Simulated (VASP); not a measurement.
# Which native defect does NbAs form most easily?, part 3 of 5

Wanted: a map of the native defects of NbAs, all in one supercell and at one level. The start is a cell from a database of measured crystal structures.

VASP 6.6.1, plane waves and PAW; the level of theory is named at each step.

So far. Step 2 (Relaxing the host crystal): The run ended after 7 ionic steps, 0.033 eV below its first step, once forces and stress met EDIFFG = -0.02. Step 3 (The supercell without the defect): The host is treated as a metal, as its relaxation found a gap under 0.3 eV or none, and only the neutral defect is run.

### 4. Reference As

This step: PBE; plane waves and PAW (As) (VASP 6.6.1).

System of this step: As. It takes space group R-3m (No. 166, trigonal). Conventional cell: a = 3.756 Å, b = 3.756 Å, c = 10.544 Å, α = 90.00°, β = 90.00°, γ = 120.00°. Nearest to As lie 3 As at 2.50 Å.

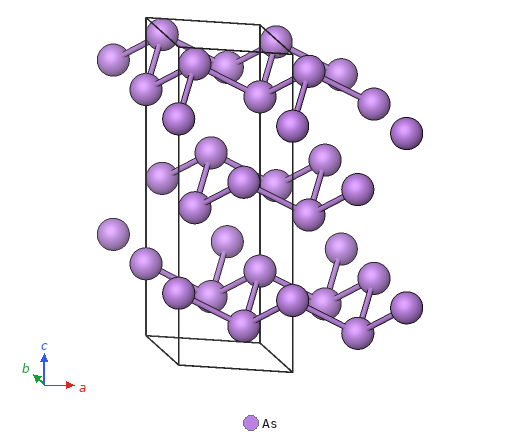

The cell of this step (arsenic purple). Bonds to atoms that aren't drawn are left out. 2×2×1 conventional cells are drawn. Some periodic images of atoms are drawn too.

The reference for As is its crystal, relaxed at the cutoff of the large cell.

INCAR

```
SYSTEM = As
PREC = Normal
ENCUT = 300
EDIFF = 1E-05
NELM = 120
ISMEAR = 0
SIGMA = 0.1
LREAL = Auto
ALGO = Fast
GGA = PE
NBANDS = 11
LORBIT = 11
LWAVE = .FALSE.
LCHARG = .FALSE.
KPAR = 8
IBRION = 2
NSW = 25
ISIF = 3
EDIFFG = -0.02
POTIM = 0.4
```

POSCAR

```
As
1.0
    3.6782193145     -1.8781913306      0.0000000000
    3.6782193145      1.8781913306      0.0000000000
    2.7191675635      0.0000000000      3.1085410986
As
2
Direct
    0.7740000000      0.7740000000      0.7740000000
    0.2260000000      0.2260000000      0.2260000000
```

KPOINTS

```
Automatic mesh
0
Gamma
9 9 9
0 0 0
```

The projector-augmented-wave data sets are As (PBE family, release 64).

Run with:

```bash
> mpirun -np 8 vasp_std
```

The program printed:

```text
[banner, memory and clock lines left out]
running    8 mpi-ranks, on    1 nodes
 distrk:  each k-point on    1 cores,    8 groups
 distr:  one band on    1 cores,    1 groups

 POSCAR found type information on POSCAR As
 POSCAR found :  1 types and       2 ions
 [... a notice as in an earlier step ...]

|                                                                             |
|               ----> ADVICE to this user running VASP <----                  |
|                                                                             |
|     You have a (more or less) 'small supercell' and for smaller cells       |
|     it is recommended to use the reciprocal-space projection scheme!        |
|     The real-space optimization is not efficient for small cells and it     |
|     is also less accurate ...                                               |
|     Therefore, set LREAL=.FALSE. in the INCAR file.                         |
|                                                                             |

 LDA part: xc-table for (Slater+PW92), standard interpolation
 POSCAR, INCAR and KPOINTS ok, starting setup
 FFT: planning ... GRIDC
 FFT: planning ... GRID_SOFT
 FFT: planning ... GRID
 WAVECAR not read
 entering main loop
       N       E                     dE             d eps       ncg     rms          rms(c)
DAV:   1     0.191750502397E+02    0.19175E+02   -0.31064E+03  1878   0.487E+02
DAV:   2    -0.834677104849E+01   -0.27522E+02   -0.26239E+02  2589   0.958E+01
DAV:   3    -0.933319178326E+01   -0.98642E+00   -0.98373E+00  2255   0.188E+01
DAV:   4    -0.933723835995E+01   -0.40466E-02   -0.40463E-02  2171   0.143E+00
DAV:   5    -0.933724991877E+01   -0.11559E-04   -0.11558E-04  2216   0.744E-02    0.345E+00
RMM:   6    -0.932272168662E+01    0.14528E-01   -0.53883E-03  1870   0.502E-01    0.207E+00
RMM:   7    -0.931627979142E+01    0.64419E-02   -0.12926E-02  1878   0.834E-01    0.818E-02
RMM:   8    -0.931643895550E+01   -0.15916E-03   -0.77373E-04  1870   0.231E-01    0.325E-02
RMM:   9    -0.931647670839E+01   -0.37753E-04   -0.95220E-05  1870   0.785E-02    0.128E-02
RMM:  10    -0.931647874056E+01   -0.20322E-05   -0.12162E-05  1419   0.277E-02
   1 F= -.93164787E+01 E0= -.93159721E+01  d E =-.931648E+01
 curvature:   0.00 expect dE= 0.000E+00 dE for cont linesearch  0.000E+00
 trial: gam= 0.00000 g(F)=  0.198E-01 g(S)=  0.771E-01 ort = 0.000E+00 (trialstep = 0.100E+01)
 search vector abs. value=  0.969E-01
 bond charge predicted
       N       E                     dE             d eps       ncg     rms          rms(c)
DAV:   1    -0.940101590019E+01   -0.84539E-01   -0.19276E+00  1885   0.711E+00    0.113E+00
RMM:   2    -0.936046928146E+01    0.40547E-01   -0.47270E-02  1870   0.141E+00    0.672E-01
RMM:   3    -0.934197895190E+01    0.18490E-01   -0.38544E-02  1870   0.105E+00    0.923E-02
RMM:   4    -0.934208974945E+01   -0.11080E-03   -0.23684E-03  1870   0.358E-01    0.689E-02
RMM:   5    -0.934209951482E+01   -0.97654E-05   -0.30242E-04  1870   0.118E-01    0.393E-02
RMM:   6    -0.934210297766E+01   -0.34628E-05   -0.34754E-05  1732   0.416E-02
   2 F= -.93421030E+01 E0= -.93416830E+01  d E =-.256242E-01
[...]
3 F= -.93485535E+01 E0= -.93481166E+01  d E =-.320748E-01
[...]
4 F= -.93485440E+01 E0= -.93481085E+01  d E =-.320652E-01
[...]
5 F= -.93486001E+01 E0= -.93481672E+01  d E =-.560966E-04
 trial-energy change:   -0.000056  1 .order   -0.000072   -0.000100   -0.000045
 step:   1.7018(harm=  1.7018)  dis= 0.00200  next Energy=    -9.348634 (dE=-0.902E-04)
 bond charge predicted
       N       E                     dE             d eps       ncg     rms          rms(c)
DAV:   1    -0.934863856201E+01   -0.29706E-04   -0.14498E-03  2095   0.194E-01    0.170E-02
RMM:   2    -0.934863111618E+01    0.74458E-05   -0.42954E-05  1549   0.425E-02
   6 F= -.93486311E+01 E0= -.93482009E+01  d E =-.871609E-04
 curvature:  -0.86 expect dE=-0.344E-04 dE for cont linesearch -0.171E-04
 trial: gam=-0.07707 g(F)=  0.130E-04 g(S)=  0.271E-04 ort = 0.462E-04 (trialstep = 0.109E+01)
 search vector abs. value=  0.336E-04
 reached required accuracy - stopping structural energy minimisation
```

The job ended after 4.2 s (8 MPI ranks of Intel Xeon 6975P-C (Granite Rapids), shared host; peak memory 0.97 GiB; 29 s of CPU time).

Parts of OUTCAR (step 4):

```text
  LATTYP: Found a trigonal (rhomboedric) cell.
 ALAT       =     4.1300000000
 COS(alpha) =     0.5863723567

 Subroutine GETGRP returns: Found 12 space group operations
 (whereof 12 operations were pure point group operations)

The static configuration has the point symmetry D_3d.

 Found     85 irreducible k-points:

   k-points           NKPTS =     85   k-points in BZ     NKDIM =     85   number of bands    NBANDS=     11

   dimension x,y,z NGX =    18 NGY =   18 NGZ =   18
   dimension x,y,z NGXF=    36 NGYF=   36 NGZF=   36

   ENCUT  =  300.0 eV  22.05 Ry    4.70 a.u.   5.83  5.83  5.83*2*pi/ulx,y,z

   NELECT =      10.0000    total number of electrons

 E-fermi :   4.9360

 k-point     1 :       0.0000    0.0000    0.0000
  band No.  band energies     occupation
      1      -9.6643      2.00000
      2      -1.0756      2.00000
      3       2.5804      2.00000
      4       3.0656      2.00000
      5       3.0656      2.00000
      6       6.6641      0.00000
      7       7.8138      0.00000
      8       7.8138      0.00000
      9      11.8222      0.00000
     10      11.8222      0.00000
    ...

 k-point     2 :       0.1111    0.0000    0.0000
  band No.  band energies     occupation
      1      -9.5066      2.00000
      2      -1.5699      2.00000
      3       2.6094      2.00000
      4       2.9545      2.00000
      5       3.0099      2.00000
      6       6.8741      0.00000
      7       7.4977      0.00000
      8       7.6715      0.00000
      9      10.9684      0.00000
     10      11.5907      0.00000
    ...

  Total        0.0306311     -0.0102696     -0.0063764      0.0000000      0.0000000      0.0126187
  in kB        1.0892238     -0.3651788     -0.2267408      0.0000000      0.0000000      0.4487145
  external PRESSURE =       0.1657681 kB  Pullay stress =       0.0000000 kB

  energy-cutoff  :      300.00
  volume of cell :       45.06
      direct lattice vectors                 reciprocal lattice vectors
     3.731299483 -1.910196384 -0.002961191     0.133908849 -0.261753192 -0.116838429
     3.731299483  1.910196384 -0.002961191     0.133908849  0.261753192 -0.116838429
     2.755905146 -0.000000000  3.158550561     0.000251083  0.000000000  0.316381840

 POSITION                                       TOTAL-FORCE (eV/Angst)
 -----------------------------------------------------------------------------------
      7.89785     -0.00000      2.43666         0.012410     -0.000000      0.003829
      2.32066     -0.00000      0.71597        -0.012410      0.000000     -0.003829
 -----------------------------------------------------------------------------------
    total drift:                               -0.000000     -0.000000      0.000000

  FREE ENERGIE OF THE ION-ELECTRON SYSTEM (eV)
  ---------------------------------------------------
  free  energy   TOTEN  =        -9.3486311162 eV

  energy  without entropy=       -9.3477707720  energy(sigma->0) =       -9.34820094

 total charge
# of ion       s       p       d       tot
------------------------------------------
    1        1.304   1.332   0.043   2.680
    2        1.304   1.332   0.043   2.680
--------------------------------------------------
tot          2.608   2.664   0.087   5.359

[... 1 part as in an earlier step ...]

[... 7 further parts left out ...]
```

The k-mesh is coarse for a metal. The run keeps the 12 symmetry operations of its start, so it cannot find a distortion of lower symmetry.

Relaxation path:

```csv
step,energy less that of the first step (eV),largest force (eV/Å),pressure (GPa),volume (Å³)
1,0.0000,0.5068,4.28,42.95
2,-0.0256,0.2417,-1.58,45.87
3,-0.0321,0.0248,0.06,44.92
4,-0.0321,0.0354,0.05,44.96
5,-0.0321,0.0225,-0.04,45.01
6,-0.0322,0.0130,0.02,45.06
```

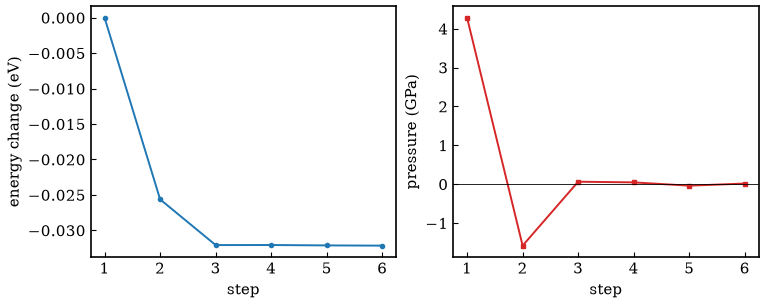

Energy and pressure along the relaxation.

```
conventional cell, symmetrised  before   after  change
                         a (Å)   3.756   3.820  +1.7 %
                         b (Å)   3.756   3.820  +1.7 %
                         c (Å)  10.544  10.694  +1.4 %
              volume (Å³/atom)   21.48   22.53  +4.9 %
```

The atoms that moved most (Å, as changes of fractional coordinates times the final cell):

```csv
atom,dx,dy,dz,length
As1,-0.011,0.000,-0.003,0.012
As2,0.011,0.000,0.003,0.012
```

Final coordinates:

```cif
data_structure
_symmetry_space_group_name_H-M 'P 1'
_symmetry_Int_Tables_number 1
_cell_length_a 4.1918
_cell_length_b 4.1918
_cell_length_c 4.1918
_cell_angle_alpha 54.219
_cell_angle_beta 54.219
_cell_angle_gamma 54.219
_cell_volume 45.06
loop_
_atom_site_label
_atom_site_type_symbol
_atom_site_fract_x
_atom_site_fract_y
_atom_site_fract_z
_atom_site_occupancy
As1 As 0.77290 0.77290 0.77290 1
As2 As 0.22710 0.22710 0.22710 1
```

Numbers from this step:

- electronic cycles: 28
- electrons: 10
- free energy (TOTEN): -9.349 eV
- energy at zero smearing: -9.348 eV
- Fermi energy: 4.936 eV

The run ended after 6 ionic steps, 0.032 eV below its first step, once forces and stress met EDIFFG = -0.02.

Energy at zero smearing: -9.34820 eV.

### 5. Reference Nb

This step: PBE; plane waves and PAW (Nb_pv) (VASP 6.6.1).

System of this step: Nb. Symmetry: Im-3m, No. 229, cubic system. The conventional cell has a = 3.300 Å, b = 3.300 Å, c = 3.300 Å, α = 90.00°, β = 90.00°, γ = 90.00°. Nb has 8 Nb at 2.86 Å nearest.

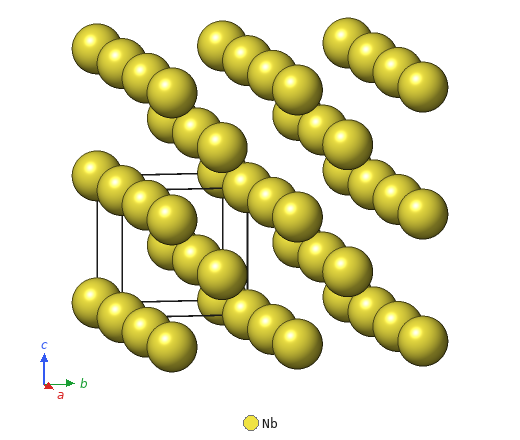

The cell of this step (niobium yellow). 3×2×2 conventional cells are drawn. Some periodic images of atoms are drawn too.

The reference for Nb is its crystal, relaxed at the cutoff of the large cell.

Edit INCAR of step 4 so:

```diff
@@ -1,2 +1,2 @@
-SYSTEM = As
+SYSTEM = Nb
 PREC = Normal
@@ -5,3 +5,3 @@
 NELM = 120
-ISMEAR = 0
+ISMEAR = 1
 SIGMA = 0.1
@@ -11,2 +11,3 @@
 NBANDS = 11
+LASPH = .TRUE.
 LORBIT = 11
```

POSCAR

```
Nb
1.0
   -1.6500000000      1.6500000000      1.6500000000
    1.6500000000     -1.6500000000      1.6500000000
    1.6500000000      1.6500000000     -1.6500000000
Nb
1
Direct
    0.0000000000      0.0000000000      0.0000000000
```

KPOINTS

```
Automatic mesh
0
Gamma
11 11 11
0 0 0
```

The projector-augmented-wave data sets are Nb_pv (PBE family, release 64).

Run with:

```bash
> mpirun -np 8 vasp_std
```

The program printed:

```text
[banner, memory and clock lines left out]
running    8 mpi-ranks, on    1 nodes
 distrk:  each k-point on    1 cores,    8 groups
 distr:  one band on    1 cores,    1 groups

 POSCAR found type information on POSCAR Nb
 POSCAR found :  1 types and       1 ions
 [... a notice as in an earlier step ...]

 [... a notice as in an earlier step ...]

 LDA part: xc-table for (Slater+PW92), standard interpolation
 POSCAR, INCAR and KPOINTS ok, starting setup
 FFT: planning ... GRIDC
 FFT: planning ... GRID_SOFT
 FFT: planning ... GRID
 WAVECAR not read
 entering main loop
       N       E                     dE             d eps       ncg     rms          rms(c)
DAV:   1     0.376451486811E+02    0.37645E+02   -0.46647E+03  1459   0.679E+02
DAV:   2    -0.964828706882E+01   -0.47293E+02   -0.44808E+02  1271   0.226E+02
DAV:   3    -0.105813002109E+02   -0.93301E+00   -0.90505E+00  1808   0.340E+01
DAV:   4    -0.105868588675E+02   -0.55587E-02   -0.55476E-02  1629   0.177E+00
DAV:   5    -0.105869026635E+02   -0.43796E-04   -0.43793E-04  1513   0.167E-01    0.181E+01
RMM:   6    -0.101633232951E+02    0.42358E+00   -0.27410E-01  1251   0.684E+00    0.732E+00
RMM:   7    -0.100730738371E+02    0.90249E-01   -0.53180E-01  1336   0.628E+00    0.583E-01
RMM:   8    -0.100721326111E+02    0.94123E-03   -0.19444E-02  1377   0.178E+00    0.900E-01
RMM:   9    -0.100714348311E+02    0.69778E-03   -0.42515E-03  1354   0.560E-01    0.565E-01
RMM:  10    -0.100710065992E+02    0.42823E-03   -0.79344E-04  1275   0.350E-01    0.132E-01
RMM:  11    -0.100710343790E+02   -0.27780E-04   -0.22179E-04  1223   0.137E-01    0.275E-02
RMM:  12    -0.100710372418E+02   -0.28627E-05   -0.13612E-05   951   0.512E-02
   1 F= -.10071037E+02 E0= -.10070554E+02  d E =-.100710E+02
 curvature:   0.00 expect dE= 0.000E+00 dE for cont linesearch  0.000E+00
 trial: gam= 0.00000 g(F)=  0.159E-62 g(S)=  0.191E-01 ort = 0.000E+00 (trialstep = 0.100E+01)
 search vector abs. value=  0.191E-01
 bond charge predicted
       N       E                     dE             d eps       ncg     rms          rms(c)
DAV:   1    -0.102315273809E+02   -0.16049E+00   -0.35112E+00  1300   0.240E+01    0.486E+00
RMM:   2    -0.100819216130E+02    0.14961E+00   -0.13553E-01  1238   0.504E+00    0.892E-01
RMM:   3    -0.100667218737E+02    0.15200E-01   -0.13968E-01  1337   0.316E+00    0.771E-01
RMM:   4    -0.100677467199E+02   -0.10248E-02   -0.58015E-03  1350   0.938E-01    0.119E-01
RMM:   5    -0.100679482512E+02   -0.20153E-03   -0.15859E-03  1271   0.467E-01    0.149E-01
RMM:   6    -0.100679601177E+02   -0.11867E-04   -0.30947E-04  1320   0.207E-01    0.918E-03
RMM:   7    -0.100679735057E+02   -0.13388E-04   -0.84591E-05  1051   0.777E-02    0.341E-02
RMM:   8    -0.100679746520E+02   -0.11463E-05   -0.97266E-06   941   0.512E-02
   2 F= -.10067975E+02 E0= -.10067902E+02  d E =0.306259E-02
 trial-energy change:    0.003063  1 .order    0.002947   -0.019121    0.025016
 step:   0.4294(harm=  0.4332)  dis= 0.00000  next Energy=   -10.075133 (dE=-0.410E-02)
 bond charge predicted
       N       E                     dE             d eps       ncg     rms          rms(c)
DAV:   1    -0.101272628070E+02   -0.59289E-01   -0.10961E+00  1349   0.131E+01    0.296E+00
RMM:   2    -0.100807050921E+02    0.46558E-01   -0.39410E-02  1236   0.277E+00    0.522E-01
RMM:   3    -0.100745535293E+02    0.61516E-02   -0.44035E-02  1343   0.182E+00    0.498E-01
RMM:   4    -0.100749272669E+02   -0.37374E-03   -0.20906E-03  1385   0.522E-01    0.113E-01
RMM:   5    -0.100750720712E+02   -0.14480E-03   -0.36035E-04  1269   0.239E-01    0.612E-02
RMM:   6    -0.100750852995E+02   -0.13228E-04   -0.80780E-05  1171   0.104E-01    0.241E-02
RMM:   7    -0.100750819359E+02    0.33636E-05   -0.19916E-05   955   0.554E-02
   3 F= -.10075082E+02 E0= -.10074754E+02  d E =-.404469E-02
 curvature:  -0.22 expect dE=-0.570E-05 dE for cont linesearch -0.570E-05
 trial: gam= 0.00000 g(F)=  0.340E-62 g(S)=  0.263E-04 ort =-0.709E-03 (trialstep = 0.886E+00)
 search vector abs. value=  0.263E-04
 reached required accuracy - stopping structural energy minimisation
```

Run time: 3 s. Hardware: 8 MPI ranks; peak memory 0.83 GiB.

Parts of OUTCAR (step 5):

```text
   k-points           NKPTS =     56   k-points in BZ     NKDIM =     56   number of bands    NBANDS=     11

   ENCUT  =  300.0 eV  22.05 Ry    4.70 a.u.   4.04  4.04  4.04*2*pi/ulx,y,z

   NELECT =      11.0000    total number of electrons

 E-fermi :   4.7825

 k-point     1 :       0.0000    0.0000    0.0000
  band No.  band energies     occupation
      1     -24.9469      2.00000
      2     -24.9469      2.00000
      3     -24.9469      2.00000
      4      -1.0656      2.00000
      5       5.1823     -0.00000
      6       5.1823     -0.00000
      7       5.1823     -0.00000
      8       8.0271      0.00000
      9       8.0271      0.00000
    ...

  Total       -0.0150720     -0.0150720     -0.0150720      0.0000000     -0.0000000      0.0000000
  in kB       -1.3171206     -1.3171206     -1.3171206      0.0000000     -0.0000000      0.0000000
  external PRESSURE =      -1.3171206 kB  Pullay stress =       0.0000000 kB

 POSITION                                       TOTAL-FORCE (eV/Angst)
 -----------------------------------------------------------------------------------
      0.00000      0.00000      0.00000        -0.000000      0.000000      0.000000
 -----------------------------------------------------------------------------------
    total drift:                               -0.000000      0.000000     -0.000000

  FREE ENERGIE OF THE ION-ELECTRON SYSTEM (eV)
  ---------------------------------------------------
  free  energy   TOTEN  =       -10.0750819359 eV

  energy  without entropy=      -10.0740976716  energy(sigma->0) =      -10.07475385

[... 1 part as in an earlier step ...]

[... 15 further parts left out ...]
```

This run has no spin polarisation. Its electron count is odd, so without a moment it is a metal by construction. The run keeps the 48 symmetry operations of its start, so it cannot find a distortion of lower symmetry.

Step by step:

```
step  energy less that of the first step (eV)  largest force (eV/Å)  pressure (GPa)  volume (Å³)
   1                                   0.0000                0.0000            3.62        17.97
   2                                   0.0031                0.0000           -4.52        18.83
   3                                  -0.0040                0.0000           -0.13        18.33
```

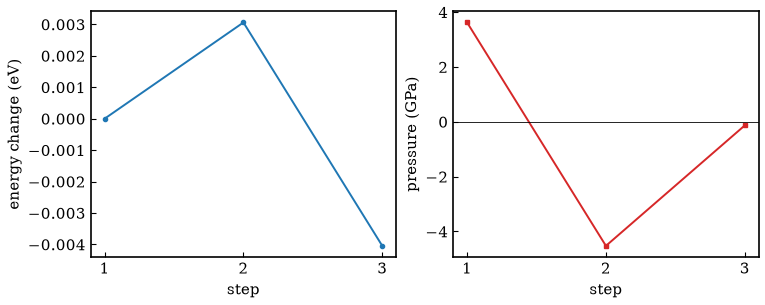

Energy and pressure along the relaxation.

```csv
"conventional cell, symmetrised",before,after,change
a (Å),3.300,3.322,+0.7 %
b (Å),3.300,3.322,+0.7 %
c (Å),3.300,3.322,+0.7 %
volume (Å³/atom),17.97,18.33,+2.0 %
```

Final coordinates:

```xyz
1
Lattice="-1.6611 1.6611 1.6611 1.6611 -1.6611 1.6611 1.6611 1.6611 -1.6611" Properties=species:S:1:pos:R:3 pbc="T T T"
Nb    0.0000    0.0000    0.0000
```

This step gave:

```yaml
electronic_cycles: 27
electrons: 11
free_energy_toten: -10.08 eV
energy_at_zero_smearing: -10.07 eV
fermi_energy: 4.782 eV
```

The run ended after 3 ionic steps, 0.004 eV below its first step, once forces and stress met EDIFFG = -0.02.

Energy at zero smearing: -10.07475 eV.

(Part 3 of 5 ends here.)

[Lines on the potential files, build, host, timing and source positions are cut from VASP's logs without a mark.]

[Logs are printed without paths, hosts, clocks, repeated set-up lines and the standing remarks that a program may print on its own settings, such as how far it seeks lower states.]

[Hosts, paths, dates, database ids (printed as entryN), source tags and the programs' standing remarks are cut or masked in the printed files.]

[Runs that stopped without an error message from VASP are left out.]

[In band tables of VASP the shares of atoms and orbitals are scaled to a sum of 1 inside the atoms' spheres.]
